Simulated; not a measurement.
# Al2Ru(011) (Fddd bulk, slab 11 Å thick): relaxation and tunnelling images

Aim: relax Al2Ru(011) (Fddd bulk, slab 11 Å thick), then simulate its STM images at several biases.

Program: an electronic-structure code. Level of theory: DFT LDA, scalar-relativistic, plane waves, PAW. These are calculated values, not measurements.

### 1 The starting structure

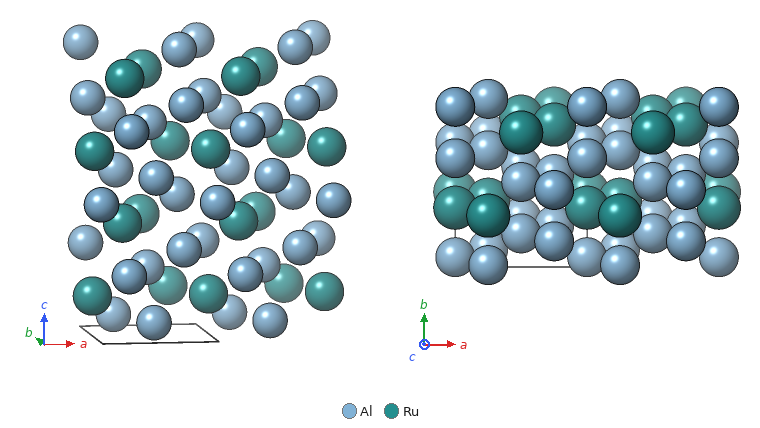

Start, viewed from the side (left, normal up) and from above (right); aluminium light blue, ruthenium teal; 2×1 surface cells, with atoms on the cell's edges repeated; the outline under the slab is one cell, and the vacuum is left out.

Coordinates:

```
CELL_PARAMETERS angstrom
4.70495 0.00000 0.00000
0.00000 5.93332 0.00000
0.00000 0.00000 30.87836
ATOMIC_POSITIONS crystal
Al 0.25000 0.79759 0.32385
Al 0.50000 0.29759 0.32385
Ru 0.75000 0.95218 0.35655
Ru 0.00000 0.45218 0.35655
Al 0.25000 0.10678 0.38924
Al 0.50000 0.60678 0.38924
Al 0.75000 0.24978 0.41949
Al 0.00000 0.74978 0.41949
Ru 0.25000 0.40437 0.45218
Ru 0.50000 0.90437 0.45218
Al 0.75000 0.55896 0.48488
Al 0.00000 0.05896 0.48488
Al 0.25000 0.70196 0.51512
Al 0.50000 0.20196 0.51512
Ru 0.75000 0.85655 0.54782
Ru 0.00000 0.35655 0.54782
Al 0.25000 0.01114 0.58051
Al 0.50000 0.51114 0.58051
Al 0.75000 0.15414 0.61076
Al 0.00000 0.65414 0.61076
Ru 0.25000 0.30873 0.64345
Ru 0.50000 0.80873 0.64345
Al 0.75000 0.46333 0.67615
Al 0.00000 0.96333 0.67615
```

Slab cut from the bulk at the bulk's listed lattice constants, lower half held.

### 2 Relaxing the atoms

Input file input.yaml:

```yaml
crystal:
  lattice:
    - [4.70494938, 0.0, 0.0]
    - [0.0, 5.93332081, 0.0]
    - [0.0, 0.0, 30.8783642053]
  atoms:
    - { symbol: Al, position: [0.25, 0.79759197, 0.3238513521] }
    - { symbol: Al, position: [0.5, 0.29759197, 0.3238513521] }
    - { symbol: Ru, position: [0.75, 0.95218355, 0.3565469739] }
    - { symbol: Ru, position: [0.0, 0.45218355, 0.3565469739] }
    - { symbol: Al, position: [0.25, 0.10677512, 0.3892425863] }
    - { symbol: Al, position: [0.5, 0.60677512, 0.3892425863] }
    - { symbol: Al, position: [0.75, 0.24977551, 0.4194867091] }
    - { symbol: Al, position: [0.0, 0.74977551, 0.4194867091] }
    - { symbol: Ru, position: [0.25, 0.40436709, 0.4521823215] }
    - { symbol: Ru, position: [0.5, 0.90436709, 0.4521823215] }
    - { symbol: Al, position: [0.75, 0.55895867, 0.4848779433] }
    - { symbol: Al, position: [0.0, 0.05895867, 0.4848779433] }
    - { symbol: Al, position: [0.25, 0.70195906, 0.5151220567] }
    - { symbol: Al, position: [0.5, 0.20195906, 0.5151220567] }
    - { symbol: Ru, position: [0.75, 0.85655064, 0.5478176785] }
    - { symbol: Ru, position: [0.0, 0.35655064, 0.5478176785] }
    - { symbol: Al, position: [0.25, 0.01114221, 0.5805132909] }
    - { symbol: Al, position: [0.5, 0.51114221, 0.5805132909] }
    - { symbol: Al, position: [0.75, 0.1541426, 0.6107574137] }
    - { symbol: Al, position: [0.0, 0.6541426, 0.6107574137] }
    - { symbol: Ru, position: [0.25, 0.30873418, 0.6434530261] }
    - { symbol: Ru, position: [0.5, 0.80873418, 0.6434530261] }
    - { symbol: Al, position: [0.75, 0.46332576, 0.6761486479] }
    - { symbol: Al, position: [0.0, 0.96332576, 0.6761486479] }
basis:
  ecutwfc: 420.0
  fft_grid_basis: typed
kpoints:
  mp_grid: { grid: [6, 5, 1] }
hamiltonian:
  xc: lda
  pseudopotentials: { kind: paw }
scf:
  occupations: { method: gaussian, width: 0.1 }
output:
  forces: true
  eigenvalues: true
efield:
  axis: 3
  dipole_correction: true
  ramp_width: 0.04
relax:
  adjacent_minimum: "off"
  f_tol: 0.04
  max_steps: 40
  constraints: [{ sites: [0, 1, 2, 3, 4, 5, 6, 7, 8, 9, 10, 11] }]
```

Run with:

```sh
> dft run input.yaml --threads 4 --pin off --max-ram 8847MiB --backend cpu --events-out ev --progress --plain --runs-dir out
```

The log of the run:

```text
Warning: RAYON_NUM_THREADS=4 ignored (pool sized by the plan → 4); use --threads N
Engine: dft, x86_64-unknown-linux-gnu
Pseudopotentials: kind: paw
Pseudopotential: Al, paw, valence charge 3, recommended cutoff 420 eV (normal), Al.paw
Pseudopotential: Ru, paw, valence charge 16, recommended cutoff 420 eV (normal), Ru.paw
Functional definition: SPW92
  exchange = slater_x
  correlation = pw_c
Crystal: 24 atoms, lattice volume = 862.000 Å³
Basis set: ecut = 420 eV, 16835 PW (Γ)
Bands: 112, of which v1, the nominal top of the filled ones, is band 88 counted from 1 (87 counted from 0)
Symmetry: 2 space group operations
k-points: 12 of 30 (time reversal used)
Non-local potential: Al, projectors of the file, l = 0: 2, l = 1: 2, l = 2: 1
Non-local potential: Ru, projectors of the file, l = 0: 3, l = 1: 2, l = 2: 2, l = 3: 1
PAW form: soft (Blöchl's): semilocal exchange-correlation on the pseudo side does not see the compensation charge
PAW frozen core: Al, regenerated for the run's functional, and the local potential with it (the file was generated under x = pbe(κ = 0.804, μ = 0.2195149727645171), c = pbe(β = 0.06672455060314922))
PAW frozen core: Ru, regenerated for the run's functional, and the local potential with it (the file was generated under x = pbe(κ = 0.804, μ = 0.2195149727645171), c = pbe(β = 0.06672455060314922))
PAW one-centre angular grid: Al, 110 points (default); XC on 64 Gauss nodes
PAW one-centre angular grid: Ru, 590 points (default); XC on 64 Gauss nodes
Initial density: superposition of atomic densities (neutral atoms: chi_scale 0, normalization atom), corrected by the library's trained network
Initial wavefunctions: pseudopotential atomic-orbital guess
Functional: x = slater, c = lda
SCF iter   1: F=—  HF=-54279.434667 eV  |F-HF|=—  |Δ(HF+E_count)|=         —  Δρ=4.89e-3  dr2=6.59e-1  ethr=1.77e-3  p=-0.000 e·Å  D=-7.82e-11 V/Å  ΔV_dip=0.00 eV  dr2_dipole=1.70e-8  V_vac-E_F(+/−)=4.64/4.64 eV  ⟨swp⟩=8.8  Hψ=6796  notcnv=0  defer=31
efield: sawtooth ramp at fractional position 0.9800 (placed from the atoms, in the widest stretch of the axis that holds none; the zero of the levels goes with the place), width 0.0400; the density the first Hamiltonian is built on has a dipole p = -0.000 e·Å; the dipole correction subtracts the counter field D = -7.82e-11 V/Å, which shifts the + side's vacuum level by +0.00 eV against the − side's; the planar-averaged density in the ramp window peaks in size at 4.8e-6 e/Å³
preconditioner: auto → LDOS  [metal: Δε(μ)=0.059 eV  Ē_g=5.695 eV  σ=0.100 eV  W_gap=0.31  n_scr=128 (ndim 8)  ℏωp=13.4 eV  f_vac=0.534  D(μ)=12.05/eV (n_scr^D=54)  β→1.0]
SCF iter   2: F=—  HF=-54279.401955 eV  |F-HF|=—  |Δ(HF+E_count)|=   3.27e-2  Δρ=3.14e-3  dr2=1.12e-1  ethr=3.75e-4  p=-0.000 e·Å  D=-3.31e-6 V/Å  ΔV_dip=0.00 eV  dr2_dipole=3.62e-7  V_vac-E_F(+/−)=4.50/4.50 eV  ⟨swp⟩=2.9  Hψ=2153  notcnv=0  defer=186
SCF iter   3: F=—  HF=-54279.389168 eV  |F-HF|=—  |Δ(HF+E_count)|=   1.28e-2  Δρ=1.83e-3  dr2=4.69e-2  ethr=6.34e-5  p=-0.000 e·Å  D=-2.54e-7 V/Å  ΔV_dip=0.00 eV  dr2_dipole=1.79e-7  V_vac-E_F(+/−)=4.53/4.53 eV  ⟨swp⟩=2.9  Hψ=2803  notcnv=0  defer=186
SCF iter   4: F=—  HF=-54279.382806 eV  |F-HF|=—  |Δ(HF+E_count)|=   6.36e-3  Δρ=5.05e-4  dr2=4.74e-3  ethr=2.66e-5  p=0.000 e·Å  D=4.37e-7 V/Å  ΔV_dip=-0.00 eV  dr2_dipole=1.58e-7  V_vac-E_F(+/−)=4.53/4.53 eV  ⟨swp⟩=2.0  Hψ=1619  notcnv=0  defer=186
SCF iter   5: F=—  HF=-54279.383046 eV  |F-HF|=—  |Δ(HF+E_count)|=   2.39e-4  Δρ=1.09e-4  dr2=2.94e-4  ethr=2.70e-6  p=0.000 e·Å  D=2.70e-7 V/Å  ΔV_dip=-0.00 eV  dr2_dipole=3.96e-9  V_vac-E_F(+/−)=4.53/4.53 eV  ⟨swp⟩=2.6  Hψ=2052  notcnv=0  defer=85
SCF iter   6: F=—  HF=-54279.383028 eV  |F-HF|=—  |Δ(HF+E_count)|=   1.80e-5  Δρ=4.06e-5  dr2=4.71e-5  ethr=1.67e-7  p=0.000 e·Å  D=2.70e-7 V/Å  ΔV_dip=-0.00 eV  dr2_dipole=7.86e-10  V_vac-E_F(+/−)=4.53/4.53 eV  ⟨swp⟩=2.4  Hψ=2159  notcnv=0  defer=85
SCF iter   7: F=-54279.383029 eV  HF=-54279.383036 eV  |F-HF|=6.73e-6  |Δ(HF+E_count)|=   8.04e-6  Δρ=2.50e-5  dr2=9.61e-6  ethr=2.27e-8  p=0.000 e·Å  D=2.13e-7 V/Å  ΔV_dip=-0.00 eV  dr2_dipole=5.08e-10  V_vac-E_F(+/−)=4.53/4.53 eV  ⟨swp⟩=19.2  Hψ=6943  notcnv=0
SCF 1 converged in 7 iterations: F = -54279.383029 eV  dr2 = 9.61e-6
relax step   1: F+E_penalty+E_count = -54279.38302913 eV  Δ(F+E_penalty+E_count) = +0.000e0 eV  max|allowed force component| = 5.829e-1 eV/Å  Δτ_max = 0.0000 Å  (7 SCF iters, dr2 threshold 4.00e-5 eV, accepted)
[... 14 lines left out ...]
relax step   2: F+E_penalty+E_count = -54279.62463873 eV  Δ(F+E_penalty+E_count) = -2.416e-1 eV  max|allowed force component| = 2.816e-1 eV/Å  Δτ_max = 0.1975 Å  (7 SCF iters, dr2 threshold 2.12e-5 eV, accepted)
[... 14 lines left out ...]
relax step   3: F+E_penalty+E_count = -54279.66204038 eV  Δ(F+E_penalty+E_count) = -3.740e-2 eV  max|allowed force component| = 1.471e-1 eV/Å  Δτ_max = 0.1057 Å  (9 SCF iters, dr2 threshold 4.96e-6 eV, accepted)
[... 8 lines left out ...]
relax step   4: F+E_penalty+E_count = -54279.66808238 eV  Δ(F+E_penalty+E_count) = -6.042e-3 eV  max|allowed force component| = 3.011e-2 eV/Å  Δτ_max = 0.0253 Å  (5 SCF iters, dr2 threshold 5.05e-6 eV, accepted)
[... 7 lines left out ...]
relax step   5: F+E_penalty+E_count = -54279.66808478 eV  Δ(F+E_penalty+E_count) = -2.400e-6 eV  max|allowed force component| = 3.018e-2 eV/Å  Δτ_max = 0.0000 Å  (3 SCF iters, accepted)
SCF converged after 3 iterations
Free energy (F): -54279.668085 eV
Harris-Foulkes:  -54279.668085 eV  (|F-HF|=1.14e-7)
Internal energy: -54279.612972 eV  (E = F + TS)
E sigma→0 (E₀):  -54279.640528 eV
Entropy (-TS):   -0.055113 eV (-2.296 meV/atom)
Fermi energy:    2.350859 eV
Dipole field:    D = -0.000762 V/Å  (p = -0.003629 e·Å, saw-weighted, corrected)
Work function:   Φ+ = 4.5475 eV   Φ− = 4.5240 eV
Levels:          The Fermi level and band energies are counted from a zero that moves with the ramp; work functions are not
--- Per-component energies (eV) ---
  E_band       = -3091.213694
  E_kinetic    = 4518.537469
  E_local      = -220628.144744  (includes V_loc(G=0)·N_el)
  E_nonlocal   = 2975.143130
  E_hartree    = 107153.307906
  E_xc         = -2153.194540
  E_vxc        = -2389.253965  (∫ρ·V_xc dr)
  E_paw        = -33832.682051  (= ΣΔE_a)
  E_vpaw       = -1874.124579  (= ΣTr[D̂ρ^β])
  E_aug_tail   = -0.001879  (compensation charges beyond the density's cutoff)
  E_efield     = 0.000001  (sawtooth field / dipole correction)
  E_vefield    = -0.006580  (∫n·V_field dr)
  E_ewald      = 87681.956791
  E_core_change = 5.464944  (= ΣΔE_core)
  E_smearing   = -0.055113  (= −TS)
  E_closure    = 0.000000  (closes the sum)
  Σ components = -54279.668085   (vs F -54279.668085, Δ=0.00e0)
--- Forces (eV/Å), atoms counted from 1 ---
  atom   1  Al    -0.34501178     0.04501675     0.58775965
  atom   2  Al     0.34501178     0.04501675     0.58775965
  atom   3  Ru    -0.17596776     0.08905567     0.50696144
  atom   4  Ru     0.17596776     0.08905567     0.50696144
  atom   5  Al    -0.07567775     0.15735401    -0.38462987
  atom   6  Al     0.07567775     0.15735401    -0.38462987
  atom   7  Al     0.06736108    -0.21692711    -0.42491615
  atom   8  Al    -0.06736108    -0.21692711    -0.42491615
  atom   9  Ru    -0.03496012    -0.07569674    -0.17354503
  atom  10  Ru     0.03496012    -0.07569674    -0.17354503
  atom  11  Al    -0.06497060     0.00486486    -0.12400683
  atom  12  Al     0.06497060     0.00486486    -0.12400683
  atom  13  Al    -0.00649147    -0.00452537     0.00676641
  atom  14  Al     0.00649147    -0.00452537     0.00676641
  atom  15  Ru    -0.00105777     0.00212635    -0.02565580
  atom  16  Ru     0.00105777     0.00212635    -0.02565580
  atom  17  Al    -0.00000675    -0.01544021    -0.02602546
  atom  18  Al     0.00000675    -0.01544021    -0.02602546
  atom  19  Al     0.01067847     0.00336103     0.00309321
  atom  20  Al    -0.01067847     0.00336103     0.00309321
  atom  21  Ru     0.02032485    -0.00027168     0.03018482
  atom  22  Ru    -0.02032485    -0.00027168     0.03018482
  atom  23  Al    -0.02665678     0.01112815     0.02364358
  atom  24  Al     0.02665678     0.01112815     0.02364358
  max |Σ_I F_I| component: 7.40e-4 eV/Å
--- Band table (eV; the first three rows and the last of 12) ---
  k-point 0: bands = ["-69.5537", "-69.5473", "-69.5310", "-69.5245", "-69.2426", "-69.2364", "-69.2194", "-69.2141", "-39.7393", "-39.7224", "-39.7118", "-39.6653", "-39.6646", "-39.6291", "-39.6176", "-39.6160", "-39.6083", "-39.6045", "-39.5904", "-39.5849", "-39.4043", "-39.3776", "-39.3774", "-39.3646", "-39.3528", "-39.3503", "-39.3312", "-39.3281", "-39.2704", "-39.2528", "-39.2237", "-39.2116", "-7.9589", "-7.1642", "-6.0190", "-4.7530", "-4.3565", "-3.9956", "-3.7683", "-3.6984", "-3.4386", "-2.9472", "-2.8944", "-2.2699", "-2.0082", "-1.8352", "-1.6918", "-1.4474", "-1.3914", "-1.2903", "-1.1741", "-1.0391", "-0.8758", "-0.7798", "-0.7052", "-0.6402", "-0.4885", "-0.2981", "-0.2654", "-0.1973", "-0.1778", "-0.0843", "0.0358", "0.1386", "0.1783", "0.2605", "0.3985", "0.4188", "0.4674", "0.5122", "0.6086", "0.6196", "0.6931", "0.7432", "0.7677", "0.7921", "1.0817", "1.1524", "1.4117", "1.5030", "1.6134", "1.7398", "1.8079", "1.8090", "1.9068", "2.1838", "2.4235", "2.5464", "2.5760", "2.8874", "3.3253", "3.4193", "3.6696", "3.9140", "4.0149", "4.4385", "4.8823", "4.9237", "5.0567", "5.3183", "5.7333", "5.8243", "5.9764", "6.0156", "6.2713", "6.3732", "6.3859", "6.5184", "6.5550", "6.5947", "6.7050", "6.8925"]
[... 3 lines left out ...]
--- Relaxed structure (5 steps of the walk, 5 accepted, 0 SCFs on fresh bases) ---
  F+E_penalty+E_count = -54279.66808478 eV   max|allowed force component| = 3.018e-2 eV/Å
  atoms:
    - { symbol: Al, position: [0.25, 0.7975919700000001, 0.3238513521] }
    - { symbol: Al, position: [0.5, 0.29759197000000004, 0.3238513521] }
    - { symbol: Ru, position: [0.75, 0.9521835500000001, 0.3565469739] }
    - { symbol: Ru, position: [0.0, 0.45218355, 0.3565469739] }
    - { symbol: Al, position: [0.25, 0.10677512000000002, 0.3892425863] }
    - { symbol: Al, position: [0.5, 0.6067751200000001, 0.3892425863] }
    - { symbol: Al, position: [0.75, 0.24977551000000003, 0.4194867091] }
    - { symbol: Al, position: [0.0, 0.7497755100000001, 0.4194867091] }
    - { symbol: Ru, position: [0.25, 0.40436709000000004, 0.4521823215] }
    - { symbol: Ru, position: [0.5, 0.90436709, 0.4521823215] }
    - { symbol: Al, position: [0.75, 0.5589586700000001, 0.48487794329999995] }
    - { symbol: Al, position: [0.0, 0.058958670000000005, 0.48487794329999995] }
    - { symbol: Al, position: [0.24958650670140048, 0.7009686626185239, 0.5141450046694772] }
    - { symbol: Al, position: [0.5004134932985995, 0.20096866261852375, 0.5141450046694772] }
    - { symbol: Ru, position: [0.7506177253239732, 0.8548689204217772, 0.5460800544444675] }
    - { symbol: Ru, position: [-0.0006177253239731777, 0.3548689204217771, 0.5460800544444675] }
    - { symbol: Al, position: [0.24798081385364235, 0.01047658299599918, 0.5792766993713037] }
    - { symbol: Al, position: [0.5020191861463578, 0.5104765829959993, 0.5792766993713037] }
    - { symbol: Al, position: [0.7469722890958447, 0.14401101134384384, 0.6088376691801172] }
    - { symbol: Al, position: [0.0030277109041552124, 0.644011011343844, 0.6088376691801172] }
    - { symbol: Ru, position: [0.23897187124723326, 0.3014153340579703, 0.6385731470800589] }
    - { symbol: Ru, position: [0.5110281287527668, 0.8014153340579704, 0.6385731470800589] }
    - { symbol: Al, position: [0.7121816862444753, 0.44672235545849964, 0.6689374288110722] }
    - { symbol: Al, position: [0.03781831375552459, 0.9467223554584996, 0.6689374288110722] }
```

It took 5.9 min on 4 threads of AMD EPYC 7R43 (Zen 3), shared host; peak memory 2.4 GiB.

Step by step:

```
step  E - E(step 1) (eV/cell)  largest force component (eV/Å)
   1                   0.0000                          0.5829
   2                  -0.2416                          0.2816
   3                  -0.2790                          0.1471
   4                  -0.2851                          0.0301
   5                  -0.2851                          0.0302
```

Step 1 is the start.

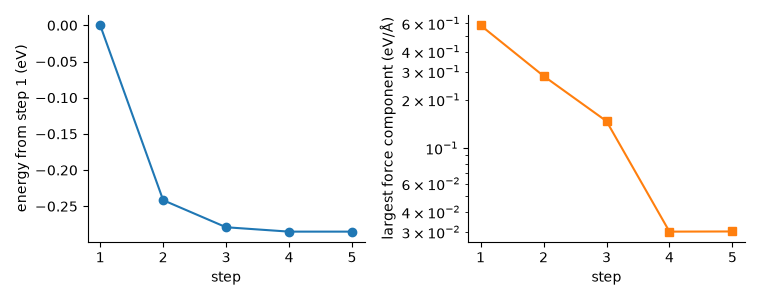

Energy and largest force along the relaxation.

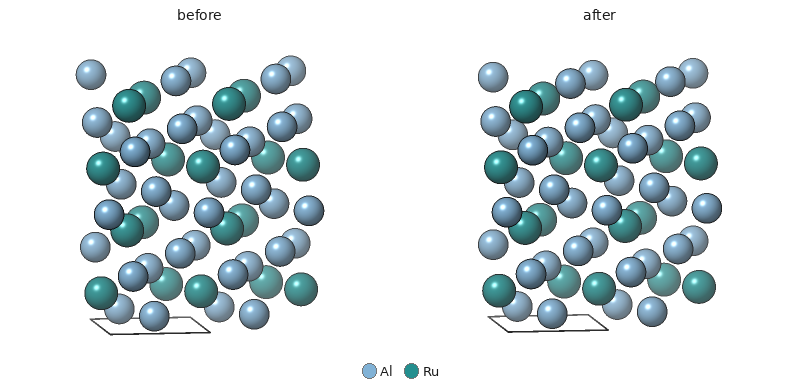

The structure before (left) and after (right) the relaxation, drawn at the same scale.

A dipole layer in the vacuum cancels the field that periodic copies would set up if the slab's two faces differ.

Atoms 1, 2, 3, 4, 5, 6, 7, 8, 9, 10, 11, 12 (counted from 1; the input counts from 0) are held at their places.

Read from this run: work function 4.55 eV (top face), 4.52 eV (bottom face).

[end of part 1 of 2]
